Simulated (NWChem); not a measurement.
**BLYP/cc-pVTZ run of HF (SMILES F)**

What is the vertical singlet–triplet gap of HF at BLYP/cc-pVTZ? 

The calculation is run with NWChem 7.3.0.

1 further run of the same task is left out (set aside as unsound or not needed).

**The experiment to reproduce.**

NIST CCCBDB quotes, for the gas: dipole moment 1.82 D.

How close the calculation comes is told below.

## 1. The molecule

The species is HF (2 atoms), meant as a singlet with charge 0. As SMILES, `F`. The coordinates come from a PBE0-D4/def2-TZVP relaxation.

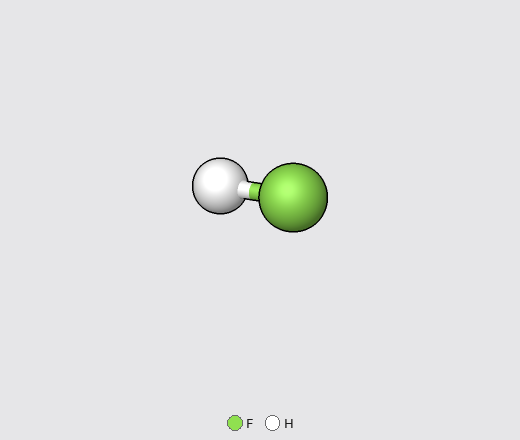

The structure, seen from a chosen angle (fluorine green, hydrogen white).

## 2. Energy and forces at BLYP/cc-pVTZ

fh.xyz reads:

```xyz
2
FH
F     -0.390000     0.144600    -0.196400
H      0.390000    -0.144600     0.196400
```

fh.nw reads:

```
echo
START fh
TITLE "FH"
memory 2200 mb
GEOMETRY noautosym nocenter noautoz
 load fh.xyz
END
BASIS spherical bse
 * library cc-pVTZ
END
DFT
 xc becke88 lyp
 mult 1
 grid xfine
 convergence energy 1e-08
 iterations 100
 mulliken
 print medium
END
TASK dft gradient
```

The run is started by

```
$ nwchem fh.nw > fh.out
```

Standard output:

```text
[...]
          Wavefunction type:  closed shell.
          No. of atoms     :     2
          No. of electrons :    10
[...]
          Charge           :     0
          Spin multiplicity:     1
[...]
          AO basis - number of functions:    44
[...]
              XC Information
              --------------
                    Becke 1988 Exchange Functional  1.000
              Lee-Yang-Parr Correlation Functional  1.000
[...]
 d= 0,ls=0.0,diis     1   -100.4324040433 -1.06D+02  1.11D-02  4.75D-01     0.4
[...]
 d= 0,ls=0.0,diis     7   -100.4713304050 -3.27D-09  4.12D-07  6.73D-10     2.2
         Total DFT energy =     -100.471330404968
      One electron energy =     -150.561418971885
           Coulomb energy =       55.738950478591
    Exchange-Corr. energy =      -10.825814597705
 Nuclear repulsion energy =        5.176952686031
[...]
      Total Density - Mulliken Population Analysis
     ---------------------------------------------
    Atom       Charge   Shell Charges
 -----------   ------   -------------------------------------------------------
    1 F    9     9.31   1.94  0.29  1.03  0.64  1.61  2.30  1.50  0.00  0.01  0.00
    2 H    1     0.69   0.26  0.28  0.03  0.02  0.09  0.01
[...]
  wavefunction    = closed shell
                         DFT ENERGY GRADIENTS
    atom               coordinates                        gradient
                 x          y          z           x          y          z
   1 F      -0.736993   0.273254  -0.371142    0.012227  -0.004533   0.006158
   2 H       0.736993  -0.273254   0.371142   -0.012227   0.004533  -0.006158
[...]
```

Wall time 3.6 s (1 thread of Intel Xeon Platinum 8375C at 2.90GHz (Ice Lake), shared host); peak memory 0.12 GiB.

## 3. The triplet: a single-point energy at UBLYP/cc-pVTZ

mol.nw reads:

```
start mol
title "FH"
memory 2200 mb
charge 0

geometry units angstrom noautosym nocenter noautoz
  F       -0.390000       0.144600      -0.196400
  H        0.390000      -0.144600       0.196400
end

basis spherical bse
  * library cc-pVTZ
end

dft
  xc becke88 lyp
  mult 3
  grid xfine
  convergence energy 1e-08
  iterations 100
  mulliken
end

task dft
```

The run is started by

```
$ nwchem mol.nw > mol.out
```

Standard output:

```text
[...]
          Wavefunction type:  spin polarized.
          No. of atoms     :     2
          No. of electrons :    10
[...]
          Charge           :     0
          Spin multiplicity:     3
[...]
          AO basis - number of functions:    44
[...]
              XC Information
              --------------
                    Becke 1988 Exchange Functional  1.000
              Lee-Yang-Parr Correlation Functional  1.000
[...]
 d= 0,ls=0.0,diis     1   -100.0478889143 -1.05D+02  2.00D-02  2.74D-01     0.5
[...]
 d= 0,ls=0.0,diis     7   -100.0960425662 -1.20D-09  2.49D-07  3.01D-10     3.2
[...]
         Total DFT energy =     -100.096042566199
      One electron energy =     -148.066571221073
           Coulomb energy =       53.468137213417
    Exchange-Corr. energy =      -10.674561244573
 Nuclear repulsion energy =        5.176952686031
[...]
      Total Density - Mulliken Population Analysis
     ---------------------------------------------
    Atom       Charge   Shell Charges
 -----------   ------   -------------------------------------------------------
    1 F    9     8.46   1.94  0.31  1.10  0.48  1.55  2.15  0.93  0.00  0.00  0.00
    2 H    1     1.54   0.24  0.39  0.86  0.03  0.02  0.01
[...]
      <S2> =      2.0011 (Exact =     2.0000)
[...]
```

Wall time 3.9 s (1 thread of Intel Xeon Platinum 8375C at 2.90GHz (Ice Lake), shared host); peak memory 0.11 GiB.

## 4. Summary of results

Level: BLYP/cc-pVTZ.

| quantity | value |
| --- | --- |
| singlet: total energy | -100.47133 Eh |
| singlet: dipole moment | 1.78 D |
| singlet: HOMO energy | -9.06 eV |
| singlet: LUMO energy | -0.04 eV |
| singlet: HOMO–LUMO gap | 9.03 eV |
| singlet: largest force on an atom | 0.742 eV/Å |
| triplet: total energy | -100.09604 Eh |
| triplet: dipole moment | 2.32 D |
| triplet: HOMO energy (highest over α and β) | -1.83 eV |
| triplet: ⟨S²⟩ | 2.001 |
| vertical energy of the triplet above the singlet | 10.212 eV |

What this shows: At this shape the triplet lies 10.21 eV (235 kcal/mol) above the singlet. The largest force (singlet) is 0.74 eV/Å: the shape isn't a stationary point for this species at this level. At BLYP/cc-pVTZ: Experiment gives 1.82 D for the dipole moment (NIST CCCBDB), so the computed value is 0.04 D (2.3 %) too low.
